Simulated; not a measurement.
**SiRh3: a listed cell, distorted in several ways**

How do energy, forces, pressure and gap of SiRh3 change under swapped elements, other functionals? Each case is one self-consistent run.

Program: an electronic-structure code. Level of theory: DFT PBEsol, scalar-relativistic, plane waves, PAW. These are calculated values, not measurements.

## 1. The structure to begin with

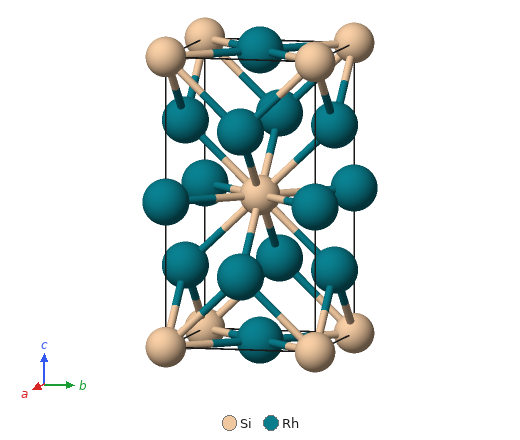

The starting structure, seen slightly off an axis (silicon light orange, rhodium blue). Atoms on the faces are drawn again on the opposite ones. The cell drawn here is the conventional one.

Structure file:

```
CELL_PARAMETERS angstrom
-1.93357 1.93357 3.66934
1.93357 -1.93357 3.66934
1.93357 1.93357 -3.66934
ATOMIC_POSITIONS crystal
Si 0.00000 0.00000 0.00000
Rh 0.75000 0.25000 0.50000
Rh 0.25000 0.75000 0.50000
Rh 0.50000 0.50000 0.00000
```

The structure comes from the Materials Project (structure only).

## 2. Substitution of an element, cell strained: Rh → Ru, first probe

The change: Ru takes all sites of Rh, and lengths are scaled by 1.013 as a first guess of the size; strain xx, yy, zz, yz, xz, xy = -1.0, -1.0, +5.0, +0.0, +0.0, +0.0 %.

Contents of input.yaml:

```yaml
crystal:
  lattice:
    - [-1.9392317771, 1.9392317771, 3.9032046996]
    - [1.9392317771, -1.9392317771, 3.9032046996]
    - [1.9392317771, 1.9392317771, -3.9032046996]
  atoms:
    - { symbol: Si, position: [0.0, 0.0, 0.0] }
    - { symbol: Ru, position: [0.75, 0.25, 0.5] }
    - { symbol: Ru, position: [0.25, 0.75, 0.5] }
    - { symbol: Ru, position: [0.5, 0.5, 0.0] }
basis:
  ecutwfc: 420
kpoints:
  mp_grid: { grid: [6, 6, 6] }
hamiltonian:
  xc: pbesol
scf:
  occupations: { method: gaussian, width: 0.1 }
output:
  forces: true
  stress: true
  eigenvalues: true
```

Output:

```text
[... 32 lines left out ...]
SCF 1 converged in 7 iterations: F = -18071.001986 eV  dr2 = 8.29e-9
SCF converged after 7 iterations
Free energy (F): -18071.001986 eV
Harris-Foulkes:  -18071.001986 eV  (|F-HF|=2.91e-10)
Internal energy: -18070.972114 eV  (E = F + TS)
E sigma→0 (E₀):  -18070.987050 eV
Entropy (-TS):   -0.029872 eV (-7.468 meV/atom)
Fermi energy:    18.323360 eV
--- Per-component energies (eV) ---
  E_band       = -332.827336
  E_kinetic    = 1576.966794
  E_local      = -4842.073736  (includes V_loc(G=0)·N_el)
  E_nonlocal   = 1060.460852
  E_hartree    = 1650.523501
  E_xc         = -619.702674
  E_vxc        = -758.458445  (∫ρ·V_xc dr)
  E_paw        = -10697.823159  (= ΣΔE_a)
  E_vpaw       = -670.766826  (= ΣTr[D̂ρ^β])
  E_aug_tail   = -0.000541  (compensation charges beyond the density's cutoff)
  E_ewald      = -6200.114600
  E_core_change = 0.791449  (= ΣΔE_core)
  E_smearing   = -0.029872  (= −TS)
  E_closure    = 0.000000  (closes the sum)
  Σ components = -18071.001986   (vs F -18071.001986, Δ=0.00e0)
--- Forces (eV/Å), atoms counted from 1 ---
  atom   1  Si    -0.00000000     0.00000000     0.00000000
  atom   2  Ru     0.00000000    -0.00000000    -0.00000000
  atom   3  Ru    -0.00000000    -0.00000000     0.00000000
  atom   4  Ru     0.00000000     0.00000000    -0.00000000
  max |Σ_I F_I| component: 2.43e-17 eV/Å
--- Stress (GPa, compression-positive) ---
      -27.251069       0.000000       0.000000
        0.000000     -27.251069       0.000000
        0.000000       0.000000     -26.089909
  P = ⅓ Tr σ = -26.8640 GPa (-268.640 kbar)
--- Band table (eV; the first three rows and the last of 30) ---
  k-point 0: bands = ["-54.2301", "-54.0899", "-54.0353", "-24.4118", "-24.3168", "-24.3168", "-24.2690", "-24.2690", "-24.0367", "-23.8817", "-23.8817", "-23.8537", "8.1141", "13.1890", "13.2891", "13.9012", "14.2989", "14.2989", "15.4207", "15.7832", "15.7832", "17.2961", "18.0214", "18.1006", "18.5158", "18.5337", "18.5337", "19.1819", "20.5502", "21.3987", "22.1550", "22.1550"]
  k-point 1: bands = ["-54.2206", "-54.0880", "-54.0466", "-24.4426", "-24.3149", "-24.2738", "-24.2720", "-24.2077", "-24.0026", "-23.9966", "-23.8732", "-23.8693", "8.6506", "13.1506", "13.6739", "13.7328", "14.5381", "14.5987", "15.4316", "15.6164", "15.7723", "16.5346", "17.4201", "17.8733", "18.0837", "18.1307", "18.5840", "19.9665", "20.6062", "21.0807", "21.8111", "23.3965"]
  k-point 2: bands = ["-54.2022", "-54.0833", "-54.0690", "-24.4955", "-24.3874", "-24.3041", "-24.2009", "-24.1681", "-23.9856", "-23.9438", "-23.9236", "-23.8656", "9.6721", "12.4456", "14.3574", "14.3609", "14.5777", "15.0477", "15.2623", "15.6924", "16.0379", "16.1393", "16.6606", "17.5174", "17.7213", "18.1250", "18.2648", "19.7892", "20.2186", "20.3920", "20.6522", "23.0079"]
  k-point 29: bands = ["-54.1943", "-54.1261", "-54.0356", "-24.4500", "-24.4500", "-24.1447", "-24.1367", "-24.1028", "-24.1028", "-24.0278", "-23.9126", "-23.9126", "9.3437", "12.1510", "13.3001", "13.8627", "13.9613", "13.9613", "14.4494", "16.4409", "16.5009", "17.0321", "17.0321", "17.9560", "18.7515", "18.7515", "19.1748", "19.4193", "19.4193", "19.8023", "20.5467", "24.2267"]
```

Wall time 3 s (1 thread of an Arm CPU, shared host); peak memory 0.34 GiB.

## 3. One element swapped, cell strained: Rh → Ru

Edit input.yaml of step 2 so:

```diff
@@ -13,3 +13,3 @@
 kpoints:
-  mp_grid: { grid: [6, 6, 6] }
+  mp_grid: { grid: [16, 16, 16] }
 hamiltonian:
@@ -22 +22,2 @@
   eigenvalues: true
+  populations: true
```

Output:

```text
Warning: RAYON_NUM_THREADS=1 ignored (pool sized by the plan → 1); use --threads N
Engine: dft, aarch64-unknown-linux-gnu
Pseudopotentials: kind: paw
Pseudopotential: Si, paw, valence charge 4, recommended cutoff 420 eV (normal), Si.paw
Pseudopotential: Ru, paw, valence charge 16, recommended cutoff 420 eV (normal), Ru.paw
Functional definition: PBEsol
  exchange = pbesol_x
  correlation = pbesol_c
Crystal: 4 atoms, lattice volume = 58.714 Å³
Basis set: ecut = 420 eV, 1145 PW (Γ), exchange–correlation on 64×64×64 points (8 copies of the dense FFT grid, shifted against one another)
Bands: 32, of which v1, the nominal top of the filled ones, is band 26 counted from 1 (25 counted from 0)
Symmetry: 16 space group operations
Space group: I4/mmm (ITA 139), of the structure as read, at distance tolerance 3.9e-5 Å
k-points: 349 of 4096
Non-local potential: Si, projectors of the file, l = 0: 2, l = 1: 2, l = 2: 2
Non-local potential: Ru, projectors of the file, l = 0: 3, l = 1: 2, l = 2: 2, l = 3: 1
PAW form: soft (Blöchl's): semilocal exchange-correlation on the pseudo side does not see the compensation charge
PAW frozen core: Si, regenerated for the run's functional, and the local potential with it (the file was generated under x = pbe(κ = 0.804, μ = 0.2195149727645171), c = pbe(β = 0.06672455060314922))
PAW frozen core: Ru, regenerated for the run's functional, and the local potential with it (the file was generated under x = pbe(κ = 0.804, μ = 0.2195149727645171), c = pbe(β = 0.06672455060314922))
PAW one-centre angular grid: Si, 110 points (default); XC on 64 Gauss nodes
PAW one-centre angular grid: Ru, 590 points (default); XC on 64 Gauss nodes
Initial density: superposition of atomic densities (neutral atoms: chi_scale 0, normalization atom), corrected by the library's trained network
Initial wavefunctions: pseudopotential atomic-orbital guess
Functional: x = pbesol(κ = 0.804, μ = 0.12345679012345678), c = pbesol(β = 0.046)
SCF iter   1: F=—  HF=-18071.036947 eV  |F-HF|=—  |Δ(HF+E_count)|=         —  Δρ=1.41e-2  dr2=7.11e-2  ethr=1.77e-3  ⟨swp⟩=5.1  Hψ=41799  notcnv=0
preconditioner: auto → Kerker (q_TF=auto, 2.674 Å⁻¹)  [metal: Δε(μ)=0.000 eV  Ē_g=5.216 eV  σ=0.100 eV  W_gap=0.00  n_scr=14 (ndim 8)  ℏωp=25.6 eV  f_vac=0.000  D(μ)=4.27/eV (n_scr^D=44)]
SCF iter   2: F=—  HF=-18071.025062 eV  |F-HF|=—  |Δ(HF+E_count)|=   1.19e-2  Δρ=6.34e-3  dr2=1.63e-2  ethr=1.37e-4  ⟨swp⟩=1.1  Hψ=13981  notcnv=0  defer=1
SCF iter   3: F=—  HF=-18071.021393 eV  |F-HF|=—  |Δ(HF+E_count)|=   3.67e-3  Δρ=1.02e-3  dr2=7.48e-4  ethr=3.13e-5  ⟨swp⟩=2.1  Hψ=15158  notcnv=0  defer=1
SCF iter   4: F=—  HF=-18071.021188 eV  |F-HF|=—  |Δ(HF+E_count)|=   2.05e-4  Δρ=2.20e-4  dr2=3.64e-5  ethr=1.44e-6  ⟨swp⟩=2.1  Hψ=17359  notcnv=0  defer=2
SCF iter   5: F=—  HF=-18071.021180 eV  |F-HF|=—  |Δ(HF+E_count)|=   8.69e-6  Δρ=6.79e-5  dr2=2.34e-6  ethr=7.00e-8  ⟨swp⟩=2.2  Hψ=17829  notcnv=0  defer=4
SCF iter   6: F=—  HF=-18071.021179 eV  |F-HF|=—  |Δ(HF+E_count)|=   5.31e-7  Δρ=1.89e-5  dr2=1.47e-7  ethr=4.49e-9  ⟨swp⟩=2.0  Hψ=16631  notcnv=0  defer=7
SCF iter   7: F=-18071.021179 eV  HF=-18071.021179 eV  |F-HF|=1.18e-9  |Δ(HF+E_count)|=   7.35e-9  Δρ=5.21e-6  dr2=8.27e-9  ethr=1.92e-10  ⟨swp⟩=7.4  Hψ=39653  notcnv=0
SCF 1 converged in 7 iterations: F = -18071.021179 eV  dr2 = 8.27e-9
SCF converged after 7 iterations
Free energy (F): -18071.021179 eV
Harris-Foulkes:  -18071.021179 eV  (|F-HF|=1.18e-9)
Internal energy: -18070.999102 eV  (E = F + TS)
E sigma→0 (E₀):  -18071.010141 eV
Entropy (-TS):   -0.022077 eV (-5.519 meV/atom)
Fermi energy:    18.330458 eV
--- Per-component energies (eV) ---
  E_band       = -332.650101
  E_kinetic    = 1577.031342
  E_local      = -4842.377311  (includes V_loc(G=0)·N_el)
  E_nonlocal   = 1060.479063
  E_hartree    = 1650.749661
  E_xc         = -619.716361
  E_vxc        = -758.476855  (∫ρ·V_xc dr)
  E_paw        = -10697.841803  (= ΣΔE_a)
  E_vpaw       = -670.802872  (= ΣTr[D̂ρ^β])
  E_aug_tail   = -0.000541  (compensation charges beyond the density's cutoff)
  E_ewald      = -6200.114600
  E_core_change = 0.791449  (= ΣΔE_core)
  E_smearing   = -0.022077  (= −TS)
  E_closure    = -0.000000  (closes the sum)
  Σ components = -18071.021179   (vs F -18071.021179, Δ=0.00e0)
--- Forces (eV/Å), atoms counted from 1 ---
  atom   1  Si    -0.00000000     0.00000000     0.00000000
  atom   2  Ru     0.00000000     0.00000000    -0.00000000
  atom   3  Ru    -0.00000000     0.00000000     0.00000000
  atom   4  Ru     0.00000000     0.00000000     0.00000000
  max |Σ_I F_I| component: 1.21e-17 eV/Å
--- Stress (GPa, compression-positive) ---
      -27.358599       0.000000      -0.000000
        0.000000     -27.358599      -0.000000
       -0.000000      -0.000000     -26.204067
  P = ⅓ Tr σ = -26.9738 GPa (-269.738 kbar)
--- Band table (eV; the first three rows and the last of 349) ---
  k-point 0: bands = ["-54.2205", "-54.0845", "-54.0325", "-24.4050", "-24.3107", "-24.3107", "-24.2606", "-24.2606", "-24.0406", "-23.8754", "-23.8754", "-23.8471", "8.1107", "13.1931", "13.2943", "13.9063", "14.2974", "14.2974", "15.4225", "15.7897", "15.7897", "17.3013", "18.0279", "18.0966", "18.5151", "18.5348", "18.5348", "19.1891", "20.5565", "21.3996", "22.1510", "22.1510"]
  k-point 1: bands = ["-54.2189", "-54.0843", "-54.0342", "-24.4098", "-24.3041", "-24.2942", "-24.2687", "-24.2612", "-24.0343", "-23.8931", "-23.8740", "-23.8491", "8.1905", "13.2646", "13.3603", "13.8219", "14.2800", "14.3423", "15.4496", "15.7441", "15.7863", "17.3247", "17.7009", "18.0516", "18.0579", "18.5010", "19.0870", "19.4254", "20.4069", "21.0671", "22.1407", "22.7343"]
  k-point 2: bands = ["-54.2145", "-54.0838", "-54.0391", "-24.4228", "-24.2900", "-24.2856", "-24.2632", "-24.2470", "-24.0180", "-23.9431", "-23.8704", "-23.8554", "8.4217", "13.4003", "13.5481", "13.5515", "14.3896", "14.4713", "15.5321", "15.5986", "15.7798", "16.9653", "17.3780", "17.9638", "18.1145", "18.3069", "18.8201", "20.1150", "20.3968", "20.7304", "22.0217", "23.7667"]
  k-point 348: bands = ["-54.1821", "-54.1232", "-54.0327", "-24.4430", "-24.4430", "-24.1405", "-24.1276", "-24.0950", "-24.0950", "-24.0316", "-23.9066", "-23.9066", "9.3395", "12.1536", "13.3069", "13.8614", "13.9643", "13.9643", "14.4552", "16.4449", "16.4972", "17.0294", "17.0294", "17.9677", "18.7506", "18.7506", "19.1823", "19.4255", "19.4255", "19.8029", "20.5530", "24.2269"]
--- Löwdin populations: 4 sites ---
  site symbol       q [e]
     0     Si      4.0901
     1     Ru     15.8846
     2     Ru     15.8846
     3     Ru     15.8226
  spilling = 0.006117 (of n_electrons = 52.000000)
```

It took 37 s on 1 thread of an Arm CPU, shared host; peak memory 0.65 GiB.

Site by site:

| atom | Löwdin electrons |
| --- | --- |
| Si1 | 4.09 |
| Ru2 | 15.88 |
| Ru3 | 15.88 |
| Ru4 | 15.82 |

The Löwdin counts miss 0.32 of the 52 electrons, which the atomic orbitals do not span, so they are no charges.

## 4. One element swapped, cell strained: Si → Pb, first probe

Against the listed cell: Pb takes all sites of Si, and lengths are scaled by 1.039 as a first guess of the size; strain xx, yy, zz, yz, xz, xy = -3.1, -3.1, -3.1, +0.0, +0.0, +0.0 %.

Contents of input.yaml:

```yaml
crystal:
  lattice:
    - [-1.946315074, 1.946315074, 3.6935342016]
    - [1.946315074, -1.946315074, 3.6935342016]
    - [1.946315074, 1.946315074, -3.6935342016]
  atoms:
    - { symbol: Pb, position: [0.0, 0.0, 0.0] }
    - { symbol: Rh, position: [0.75, 0.25, 0.5] }
    - { symbol: Rh, position: [0.25, 0.75, 0.5] }
    - { symbol: Rh, position: [0.5, 0.5, 0.0] }
basis:
  ecutwfc: 420
kpoints:
  mp_grid: { grid: [6, 6, 6] }
hamiltonian:
  xc: pbesol
scf:
  occupations: { method: gaussian, width: 0.1 }
output:
  forces: true
  stress: true
  eigenvalues: true
```

Output:

```text
[... 31 lines left out ...]
SCF 1 converged in 6 iterations: F = -30770.403394 eV  dr2 = 5.91e-8
SCF converged after 6 iterations
Free energy (F): -30770.403394 eV
Harris-Foulkes:  -30770.403394 eV  (|F-HF|=3.03e-8)
Internal energy: -30770.383555 eV  (E = F + TS)
E sigma→0 (E₀):  -30770.393474 eV
Entropy (-TS):   -0.019838 eV (-4.960 meV/atom)
Fermi energy:    23.103274 eV
--- Per-component energies (eV) ---
  E_band       = -87.559773
  E_kinetic    = 2036.724521
  E_local      = -5326.324411  (includes V_loc(G=0)·N_el)
  E_nonlocal   = 1430.867317
  E_hartree    = 1958.199401
  E_xc         = -886.110325
  E_vxc        = -974.234327  (∫ρ·V_xc dr)
  E_paw        = -20840.294460  (= ΣΔE_a)
  E_vpaw       = -1170.991637  (= ΣTr[D̂ρ^β])
  E_aug_tail   = 0.002601  (compensation charges beyond the density's cutoff)
  E_ewald      = -9144.338914
  E_core_change = 0.890716  (= ΣΔE_core)
  E_smearing   = -0.019838  (= −TS)
  E_closure    = -0.000000  (closes the sum)
  Σ components = -30770.403394   (vs F -30770.403394, Δ=0.00e0)
--- Forces (eV/Å), atoms counted from 1 ---
  atom   1  Pb     0.00000000     0.00000000     0.00000000
  atom   2  Rh    -0.00000000     0.00000000     0.00000000
  atom   3  Rh    -0.00000000     0.00000000     0.00000000
  atom   4  Rh     0.00000000     0.00000000     0.00000000
  max |Σ_I F_I| component: 1.73e-18 eV/Å
--- Stress (GPa, compression-positive) ---
       28.266654      -0.000000       0.000000
       -0.000000      28.266654       0.000000
       -0.000000       0.000000      29.009659
  P = ⅓ Tr σ = 28.5143 GPa (285.143 kbar)
--- Band table (eV; the first three rows and the last of 30) ---
  k-point 0: bands = ["-55.3723", "-55.2683", "-55.2560", "-23.5395", "-23.4183", "-23.4183", "-23.3403", "-23.3403", "-23.2748", "-23.0725", "-23.0725", "-23.0478", "5.8779", "5.8980", "5.9120", "5.9308", "5.9308", "10.8043", "17.4079", "17.6130", "18.1534", "18.1534", "18.1650", "19.5493", "19.5493", "19.7649", "21.6223", "21.7632", "22.1577", "22.6783", "22.6783", "22.8155", "23.8668", "24.0357", "26.2595", "28.4248", "28.4248", "30.7859", "30.7859"]
  k-point 1: bands = ["-55.3605", "-55.2755", "-55.2605", "-23.5517", "-23.4153", "-23.3984", "-23.3501", "-23.3396", "-23.2084", "-23.1489", "-23.0653", "-23.0567", "5.9088", "5.9140", "5.9273", "5.9353", "5.9643", "11.3569", "17.0337", "17.8393", "17.9543", "18.5207", "18.7107", "19.3323", "19.5477", "19.7408", "20.8580", "21.5633", "21.6281", "22.1139", "22.1294", "22.2361", "23.4871", "25.5023", "26.6530", "26.9957", "28.2436", "29.8336", "30.5633"]
  k-point 2: bands = ["-55.3315", "-55.2899", "-55.2747", "-23.5826", "-23.4951", "-23.4012", "-23.3395", "-23.2655", "-23.1799", "-23.1376", "-23.0868", "-23.0592", "5.8611", "5.9027", "5.9364", "6.0189", "6.0191", "12.4264", "16.3112", "18.5121", "18.5851", "18.5938", "19.1908", "19.4273", "19.6176", "19.8647", "20.0692", "20.5953", "21.3685", "21.6243", "21.8314", "22.2371", "23.3095", "24.5092", "24.9655", "25.1625", "27.8607", "29.6513", "30.4234"]
  k-point 29: bands = ["-55.3264", "-55.3017", "-55.2687", "-23.5317", "-23.5317", "-23.3454", "-23.2628", "-23.2610", "-23.1685", "-23.1685", "-23.1281", "-23.1281", "5.7863", "5.8749", "5.8749", "5.9152", "5.9242", "12.1701", "16.1517", "17.7749", "18.3079", "18.3079", "18.3214", "18.4111", "20.7090", "20.9084", "20.9084", "20.9578", "22.1562", "22.6333", "22.9468", "22.9468", "23.3617", "23.3617", "23.3956", "23.8598", "29.3437", "32.4473", "32.6291"]
```

It took 3.6 s on 1 thread of an Arm CPU, shared host; peak memory 0.36 GiB.

(Continued in part 2 of 2.)
